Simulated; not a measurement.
# YF3 (Pnma): V_F (site 2), q = −1, part 2 of 2

Aim: the structure, spin and electronic states of V_F (site 2) in YF3 (Pnma) with charge −1. The model is a cell of 32 host atoms with 1 F taken out.

Plane-wave PAW DFT, PBEsol; relaxation and single points of a defect supercell at fixed charge in a uniform background.

So far: Starting point; Relaxation, PBEsol.

### 3. Single point on the relaxed structure

Level of this step: plane-wave PAW DFT, PBEsol; single point of a charged defect supercell on the structure relaxed with PBEsol; PAW set soft_1.

The relaxed structure is kept and the sampling changed to a 2×2×2 shifted mesh. This run also reports how far each state near the gap is spread.

The sampling is now a 2×2×2 shifted mesh.

Input file qm1.point/input.yaml:

```yaml
crystal:
  checkpoint: "../qm1.relax.run"
  host: checkpoint
total_charge: -1
basis:
  ecutwfc: 420
  xc_grid: 2
hamiltonian:
  xc: pbesol
  pseudopotentials: { kind: paw, paw: { folder: soft_1 }, xc_functional: pbe }
kpoints:
  mp_grid: { grid: [2, 2, 2], shift: [0.5, 0.5, 0.5] }
scf:
  occupations: { method: fermi_dirac, width: 0.01 }
  max_iter: 60
output:
  forces: true
  eigenvalues: true
  charged_corrections:
    epsilon: [2.82, 2.74, 2.68]
    static_epsilon: [10.04, 9.92, 15.72]
    defect_position: [0.361971, 0.260056, 0.574888]
  eigenstates: { localisation: true }
  populations: true
  band_densities: [{ bands: [v1, v1] }, { bands: [c1, c1] }]
  write_density: true
  write_potential: true
  volumetric_format: npy
checkpoint:
  read: "../qm1.relax.run"
  write: "../qm1.point.run"
  compress: false
  write_wavefunctions: false
  write_every: 100000
```

Command:

```bash
$ dft run input.yaml --threads 4 --pin off --max-ram 15073MiB --backend cpu --events-out ev --progress --plain --runs-dir out
```

Numbers of over 12 decimals in the logs are rounded to 6 here.

Log:

```text
[...]
crystal.checkpoint: the structure is that of <dir>, a `relax` run, at its step 6: its result, under pbesol at a charge of -1 e; 31 atoms read, 0 with a starting moment; crystal.structure_sha256 for this input is
[...]
Crystal: 31 atoms, lattice volume = 378.365 Å³
Basis set: ecut = 420 eV, 7413 PW (Γ), exchange–correlation on 120×108×128 points (8 copies of the dense FFT grid, shifted against one another)
Bands: 156, of which v1, the nominal top of the filled ones, is band 125 counted from 1 (124 counted from 0)
Symmetry: 1 space group operations
[...]
k-points: 4 of 8 (time reversal used)
[...]
SCF iter   7: F=-48821.537013 eV  HF=-48821.537013 eV  |F-HF|=3.00e-9  |Δ(HF+E_count)|=   4.37e-9  Δρ=2.28e-6  dr2=1.73e-8  ethr=4.00e-11  ⟨swp⟩=10.8  Hψ=3757  notcnv=0
SCF 1 converged in 7 iterations: F = -48821.537013 eV  dr2 = 1.73e-8
[...]
SCF converged after 7 iterations
Free energy (F): -48821.537013 eV
[...]
Internal energy: -48821.537013 eV  (E = F + TS)
E sigma→0 (E₀):  -48821.537013 eV
Fermi energy:    12.374537 eV
[...]
--- Forces (eV/Å), atoms counted from 1 ---
  atom   1  Y     -0.00533798     0.01175683     0.01021918
  atom   2  Y     -0.09158792    -0.05600196    -0.00938077
  atom   3  Y      0.03878762    -0.00446504     0.02911210
  [... 1 atom left out ...]
  atom   5  Y     -0.02878157    -0.08128895    -0.00577072
  [... 7 atoms left out ...]
  atom  13  F     -0.04618368    -0.03045064    -0.05118687
  atom  14  F      0.02509645     0.08772056     0.01245468
  [... 3 atoms left out ...]
  atom  18  F      0.03104981    -0.00905515     0.05052026
  [... 2 atoms left out ...]
  atom  21  F      0.02687019    -0.00619809     0.02769898
  atom  22  F      0.01903555     0.00738160     0.03257911
  [... 1 atom left out ...]
  atom  24  F     -0.00561397     0.07451627    -0.03365391
  [... 5 atoms left out ...]
  atom  30  F     -0.00748581    -0.01574494    -0.01934911
  [... 1 atom left out ...]
  max |Σ_I F_I| component: 1.13e-5 eV/Å
[...]
F Makov-Payne    = n/a  (the rows are of the electrons' constant alone; dft place-levels tells what screens the charge)
[...]
--- Band table (eV) ---
[...]
[... further k-points left out ...]
--- Löwdin populations: 31 sites ---
  site symbol       q [e]
     0      Y      9.6875
     1      Y      9.8968
     2      Y      9.9089
  [... 1 atom left out ...]
     4      Y      9.9192
  [... 7 atoms left out ...]
    12      F      7.4216
    13      F      7.4257
  [... 3 atoms left out ...]
    17      F      7.4456
  [... 2 atoms left out ...]
    20      F      7.4523
    21      F      7.4507
  [... 1 atom left out ...]
    23      F      7.4120
  [... 5 atoms left out ...]
    29      F      7.4211
  [... 1 atom left out ...]
  spilling = 0.003058 (of n_electrons = 250.000000)
--- Band densities, each state counted as filled ---
  window                                       electrons  max residual (eV)  cut levels
  bands: [v1, v1]                               2.000000             2.7e-9           0
  bands: [c1, c1]                               2.000000             2.4e-4           0
```

Run time: 13 s. Hardware: 4 threads of Arm Neoverse V1, shared host; peak memory 1.3 GiB.

Under PBEsol at a 2×2×2 shifted mesh the largest force component on this structure is 0.09 eV/Å.

States next to the filling edge at the first k-point, on the run's own zero (eigenstates.tsv). The participation number counts the atoms that a state is spread over, of 31; bands count from 0.

```
spin  band  energy (eV)  occupation  participation  largest share on  share
both   119        5.097        2.00           14.7               F20   0.13
both   120        5.126        2.00           14.6               F12   0.12
both   121        5.152        2.00           18.2               F17   0.08
both   122        5.259        2.00            9.6               F31   0.20
both   123        5.400        2.00            2.8               F23   0.58
both   124       11.431        2.00            7.9                Y5   0.20
both   125       13.219        0.00           14.1                Y1   0.16
both   126       13.335        0.00           14.9                Y7   0.14
both   127       13.452        0.00           14.7                Y8   0.15
both   128       13.492        0.00           13.4                Y8   0.18
both   129       13.556        0.00           11.3                Y4   0.19
```

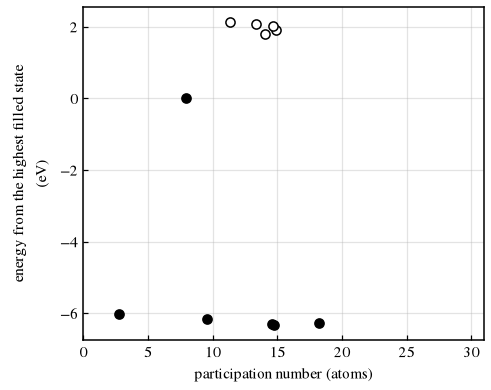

States next to the filling edge at the first k-point: energy against spread. Filled marks are occupied, open marks empty.

Under PBEsol at the first k-point of a 2×2×2 shifted mesh, the highest filled state is spread over 8 of 31 atoms, and the lowest empty one, 1.79 eV above it, is spread over 14 of 31 atoms.

Valence electrons by atom (Löwdin), nearest atoms first, with the excess over far atoms of the same element, which can also hold differences between inequivalent host sites (the log counts sites from 0):

```
atom  distance from the centre (Å)  electrons  excess
  Y2                          2.17      9.897   0.244
  Y3                          2.17      9.909   0.256
  Y5                          2.22      9.919   0.267
 F24                          2.52      7.412  -0.037
 F14                          2.58      7.426  -0.023
 F18                          2.60      7.446  -0.003
 F30                          2.60      7.421  -0.028
 F13                          2.63      7.422  -0.027
```

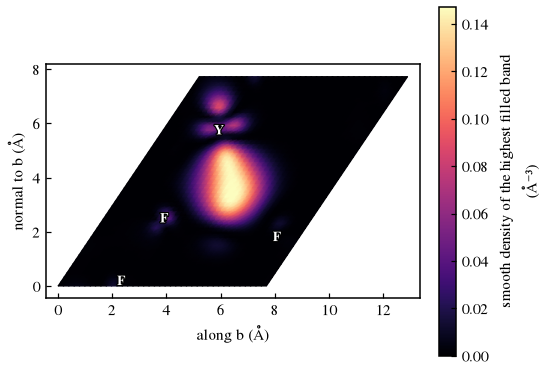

Smooth density of the highest filled band in the bc plane at fractional x = 0.362, through the centre, with atoms of Y and F within 0.45 Å of it.

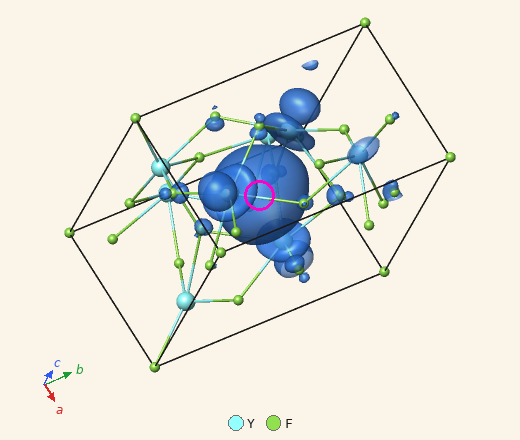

Surface of smooth density of the highest filled band = 0.027 Å⁻³, which holds about 70 % of the integral of its size. A ring marks the centre wherever it is empty. Bonds to atoms that aren't drawn are left out.

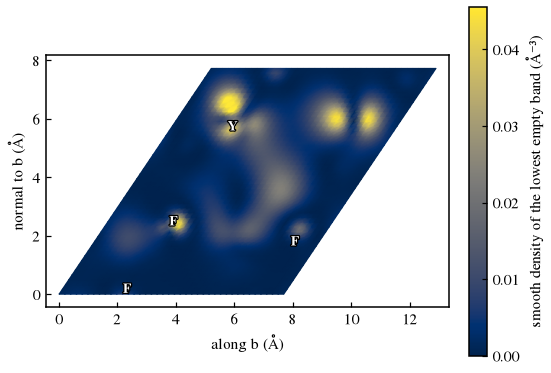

Smooth density of the lowest empty band in the bc plane at fractional x = 0.362, through the centre, with atoms of Y and F within 0.45 Å of it.

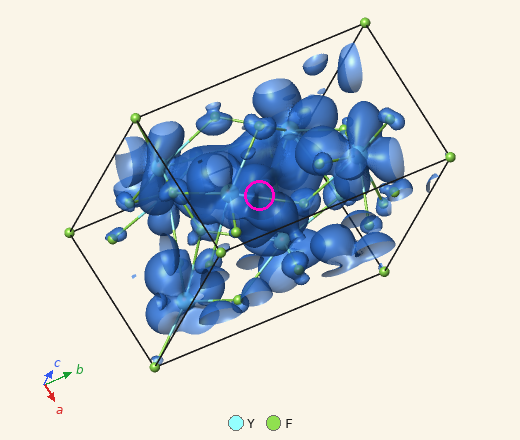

Surface of smooth density of the lowest empty band = 0.0081 Å⁻³, which holds about 70 % of the integral of its size. A ring marks the centre wherever it is empty. Bonds to atoms that aren't drawn are left out.

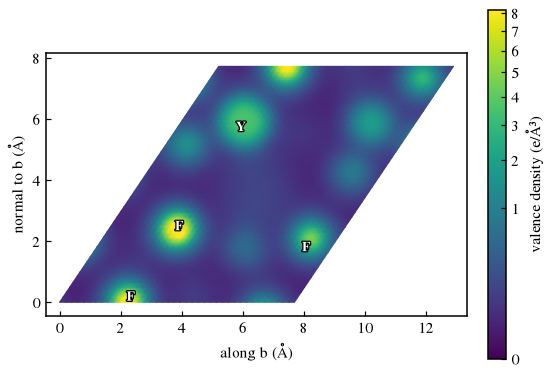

Valence density in the bc plane at fractional x = 0.362, through the centre, with atoms of Y and F within 0.45 Å of it. It is the smooth field of the valence electrons, not physical close to the nuclei. The colour scale is stretched toward low values.

### 4. Single point

The energy is taken again at a 2×2×2 shifted mesh, on the same structure.

Input file qm1.s4/input.yaml:

```yaml
crystal:
  checkpoint: "../qm1.relax.run"
  host: checkpoint
total_charge: -1
basis:
  ecutwfc: 420
  xc_grid: 2
hamiltonian:
  xc: pbesol
  pseudopotentials: { kind: paw, paw: { folder: soft_1 }, xc_functional: pbe }
kpoints:
  mp_grid: { grid: [2, 2, 2], shift: [0.5, 0.5, 0.5] }
scf:
  occupations: { method: fermi_dirac, width: 0.01 }
  max_iter: 60
  eigensolver: { kind: davidson }
output:
  forces: true
  eigenvalues: true
  charged_corrections:
    epsilon: [2.82, 2.74, 2.68]
    static_epsilon: [10.04, 9.92, 15.72]
    defect_position: [0.361971, 0.260056, 0.574888]
checkpoint:
  write: "../qm1.s4.run"
  compress: false
  write_wavefunctions: false
  write_every: 100000
```

Log:

```text
[...]
Crystal: 31 atoms, lattice volume = 378.365 Å³
Basis set: ecut = 420 eV, 7413 PW (Γ), exchange–correlation on 120×108×128 points (8 copies of the dense FFT grid, shifted against one another)
Bands: 156, of which v1, the nominal top of the filled ones, is band 125 counted from 1 (124 counted from 0)
Symmetry: 1 space group operations
[...]
k-points: 4 of 8 (time reversal used)
[...]
SCF iter   1: F=—  HF=-48837.921833 eV  |F-HF|=—  |Δ(HF+E_count)|=         —  Δρ=1.28e-1  dr2=6.09e1  ethr=1.00e-1  ⟨swp⟩=4.0  Hψ=1864  notcnv=0
[...]
SCF iter   6: F=—  HF=-48821.537050 eV  |F-HF|=—  |Δ(HF+E_count)|=   1.01e-3  Δρ=9.01e-4  dr2=1.80e-3  ethr=2.85e-6  ⟨swp⟩=7.2  Hψ=1677  notcnv=0  defer=5
[...]
Internal energy: -48821.537013 eV  (E = F + TS)
E sigma→0 (E₀):  -48821.537013 eV
Fermi energy:    12.374536 eV
[...]
--- Forces (eV/Å), atoms counted from 1 ---
  atom   1  Y     -0.00533917     0.01176216     0.01023115
  atom   2  Y     -0.09158143    -0.05597525    -0.00937640
  atom   3  Y      0.03877868    -0.00447012     0.02912106
  [... 1 atom left out ...]
  atom   5  Y     -0.02880294    -0.08126981    -0.00578576
  [... 7 atoms left out ...]
  atom  13  F     -0.04618249    -0.03044766    -0.05118417
  atom  14  F      0.02509488     0.08772282     0.01245908
  [... 3 atoms left out ...]
  atom  18  F      0.03105082    -0.00905770     0.05052625
  [... 2 atoms left out ...]
  atom  21  F      0.02687134    -0.00619530     0.02770190
  atom  22  F      0.01903283     0.00738165     0.03257566
  [... 1 atom left out ...]
  atom  24  F     -0.00561318     0.07451504    -0.03365443
  [... 5 atoms left out ...]
  atom  30  F     -0.00748598    -0.01574718    -0.01934513
  [... 1 atom left out ...]
  max |Σ_I F_I| component: 1.36e-5 eV/Å
[...]
--- Band table (eV) ---
[...]
[... further k-points left out ...]
[key lines of the parts left out:]
SCF converged after 11 iterations
Free energy (F): -48821.537013 eV
```

Elapsed: 23 s, on 4 threads; peak memory 1.5 GiB; 89 s of CPU time.

Under PBEsol at a 2×2×2 shifted mesh the largest force component on this structure is 0.09 eV/Å. Filled and empty levels lie 1.67 eV apart.

### 5. Single point

The energy is taken again at a 2×2×2 shifted mesh, on the same structure.

qm1.s5/input.yaml, as its differences from qm1.s4/input.yaml of step 4:

```diff
@@ -15,3 +15,3 @@
   max_iter: 60
-  eigensolver: { kind: davidson }
+  mixing: { algorithm: broyden }
 output:
@@ -24,3 +24,3 @@
 checkpoint:
-  write: "../qm1.s4.run"
+  write: "../qm1.s5.run"
   compress: false
```

Log:

```text
[...]
Crystal: 31 atoms, lattice volume = 378.365 Å³
Basis set: ecut = 420 eV, 7413 PW (Γ), exchange–correlation on 120×108×128 points (8 copies of the dense FFT grid, shifted against one another)
Bands: 156, of which v1, the nominal top of the filled ones, is band 125 counted from 1 (124 counted from 0)
Symmetry: 1 space group operations
[...]
k-points: 4 of 8 (time reversal used)
[...]
SCF iter   1: F=—  HF=-48838.445645 eV  |F-HF|=—  |Δ(HF+E_count)|=         —  Δρ=1.30e-1  dr2=6.22e1  ethr=3.10e-3  ⟨swp⟩=6.0  Hψ=2098  notcnv=0  defer=69
[...]
SCF iter  11: F=-48821.537013 eV  HF=-48821.537013 eV  |F-HF|=1.43e-8  |Δ(HF+E_count)|=   1.88e-7  Δρ=3.47e-6  dr2=3.99e-8  ethr=4.00e-11  ⟨swp⟩=15.8  Hψ=2807  notcnv=0
SCF 1 converged in 11 iterations: F = -48821.537013 eV  dr2 = 3.99e-8
[...]
SCF converged after 11 iterations
Stability not checked: this state was not tested for a lower state beside it, because the mixer in use, unlike msr1, does not test its closes by its own steps (another_mixer; see scf.mixing.algorithm and scf.lower_state_search)
Free energy (F): -48821.537013 eV
[...]
Internal energy: -48821.537013 eV  (E = F + TS)
E sigma→0 (E₀):  -48821.537013 eV
Fermi energy:    12.374504 eV
[...]
--- Forces (eV/Å), atoms counted from 1 ---
  atom   1  Y     -0.00533391     0.01176496     0.01026127
  atom   2  Y     -0.09155370    -0.05592866    -0.00937887
  atom   3  Y      0.03878417    -0.00449969     0.02915381
  [... 1 atom left out ...]
  atom   5  Y     -0.02884316    -0.08122306    -0.00579514
  [... 7 atoms left out ...]
  atom  13  F     -0.04617543    -0.03044738    -0.05118384
  atom  14  F      0.02509535     0.08771217     0.01246143
  [... 3 atoms left out ...]
  atom  18  F      0.03105079    -0.00906131     0.05052870
  [... 2 atoms left out ...]
  atom  21  F      0.02686843    -0.00619167     0.02769061
  atom  22  F      0.01904081     0.00738043     0.03256981
  [... 1 atom left out ...]
  atom  24  F     -0.00560816     0.07451268    -0.03365266
  [... 5 atoms left out ...]
  atom  30  F     -0.00748985    -0.01574420    -0.01934224
  [... 1 atom left out ...]
  max |Σ_I F_I| component: 3.07e-5 eV/Å
[...]
--- Band table (eV) ---
[...]
[... further k-points left out ...]
```

The job ended after 14 s (4 threads; peak memory 1.3 GiB; 55 s of CPU time).

Under PBEsol at a 2×2×2 shifted mesh the largest force component on this structure is 0.09 eV/Å. Filled and empty levels lie 1.67 eV apart.

### 6. A series in threads

qm1.s0/input.yaml, as its differences from qm1.s5/input.yaml of step 5:

```diff
@@ -15,3 +15,2 @@
   max_iter: 60
-  mixing: { algorithm: broyden }
 output:
@@ -24,3 +23,3 @@
 checkpoint:
-  write: "../qm1.s5.run"
+  write: "../qm1.s0.run"
   compress: false
```

Single points on the same structure, on Arm Neoverse V1, shared host:

```
setting  threads  energy less the last (eV)  largest force (eV/Å)  SCF cycles  time  peak memory (GiB)
      1        1                     0.0000                 0.092          10  51 s               0.74
      2        2                     0.0000                 0.092          10  26 s               0.92
      4        4                     0.0000                 0.092          10  14 s                1.3
      8        4                     0.0000                 0.092          10  14 s                1.3
```

From the caveats of place-levels on the PBEsol run of this state at a 2×2×2 shifted mesh, each cut to its opening words:

- charge −1: its alignment with the host at atomic sites is doubtful: the mean over the far sites moves by -0.0604 eV from their farther parts to their nearer, more than [...]
- charge −1: the far atoms show a dipole or second moment of the defect's charge, for which the correction takes or leaves out 0.939 eV: further moments aren't read, and [...]
- charge −1: its displacements don't fall off away from the defect: farther atoms stand 0.04 Å off the host's places

### 7. Summary of results

```
charge                                                                 : −1
total moment                                                           : none, the run has no spin polarisation
energy gained in the first finished relaxation of this state as set up : 0.80 eV, from the randomly displaced start
largest displacement from the ideal sites                              : 0.13 Å
atoms nearest to the centre                                            : Y 2.17, Y 2.17, Y 2.22, F 2.52, F 2.58, F 2.60, F 2.60, F 2.63 Å
correction by place-levels, image charge and alignment (PBEsol)        : 0.42 eV
highest filled state at the first k-point                              : spread over 8 of 31 atoms
lowest empty state at the first k-point                                : 1.79 eV above it, spread over 14 of 31 atoms
```

In words: At charge −1 the cell relaxes by 0.80 eV from its start (a figure that depends in part on that start) in its first finished relaxation; after the last one (PBEsol) atoms stand up to 0.13 Å from the ideal sites; at the first k-point the highest filled state is spread over 8 of 31 atoms and the lowest empty one lies 1.79 eV above it. place-levels (PBEsol) holds charge −1 at 0 μB, and puts (0/−1) at 6.60 eV above the valence top, with a gap of 7.89 eV. The energy fell by 0.802 eV from the randomly displaced start; against the sites as typed, Y3 ends farthest off, by 0.13 Å, once the mean shift is taken out. Against a neutral run at the same places, place-levels reads the difference in charge as narrow (1.03 Å where it is widest against the cell, wide from 1.10 Å); the carrier so read can be that of either run. Limits: the images are only 7.7 Å apart; PBEsol makes the gap too small and tends to spread out bound carriers.

[Logs are printed without paths, hosts, clocks, repeated set-up lines and the standing remarks that a program may print on its own settings, such as how far it seeks lower states.]

[Hosts, paths, dates, database ids (printed as entryN), source tags and the programs' standing remarks are cut or masked in the printed files.]

[A defect's name tells the site on which it was built; relaxed atoms can leave that site.]

[For some hosts the program warned that the k-mesh of the response run may be too coarse for force constants and the static dielectric constant; such warnings are not shown here.]
